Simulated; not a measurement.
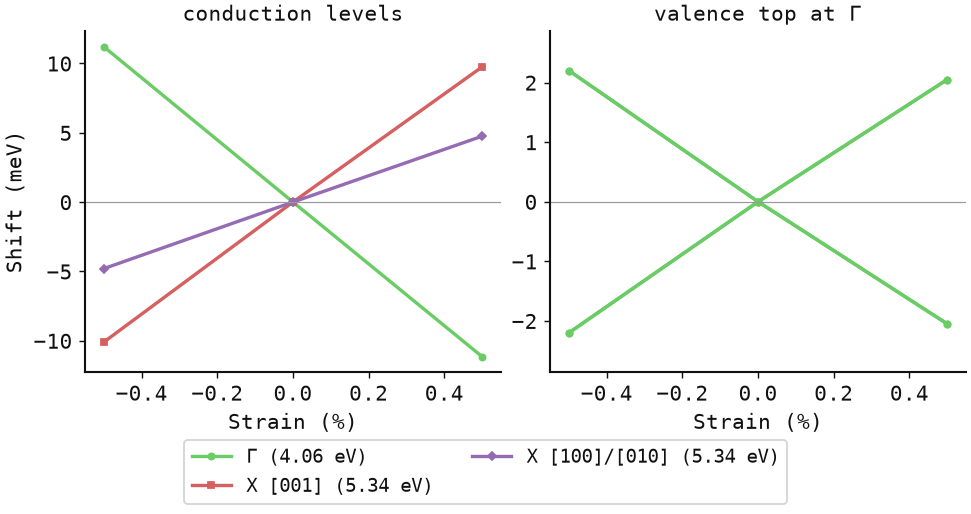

Shifts of the lowest conduction level at the points named, against the centre of the valence top at Γ (unstrained energies in the legend), and the splitting of that top about its centre. Directions are on the cubic axes.

System: rocksalt RbBr, space group Fm-3m, 2 atoms in the primitive cell, in a cell relaxed beforehand; cubic a = 6.850 Å. Here the cell is stretched along z by ±0.5 %, with x and y held, and the atoms are carried along without relaxing. Computed with an electronic-structure code: PBEsol, built-in PAW set, spin-orbit coupling, no magnetisation, 6×6×6 k mesh, 420 eV cutoff.

> How fast does each conduction level move?

For each 1 % of strain: −22 meV at Γ, +20 meV at X [001] and +10 meV at X [100]/[010].

> What shear deformation potential follows for the X levels?

For the X levels E[001] − E[100] = Ξu (εzz − εxx), and the splitting is +10 meV for 1 %, so Ξu = 1.0 eV.

> How does the valence top split?

The fourfold valence top splits at 9 meV for each 1 % of strain, into two pairs, which gives |b| = 0.43 eV from a splitting of 2|b| (εzz − εxx).

The PAW data sets were made with another functional. LDA, GGA and most meta-GGA functionals understate gaps.

Time and hardware: 3 timed runs behind this (inputs of 2 atoms) took 8.4 to 13 s of wall time each, on one thread of Arm Neoverse V2. Launch command: `dft run input.yaml --threads 1 --pin off --max-ram 3072MiB --backend cpu --events-out ev --progress --plain --runs-dir out`. The hosts were shared with other jobs. The program was a development build.
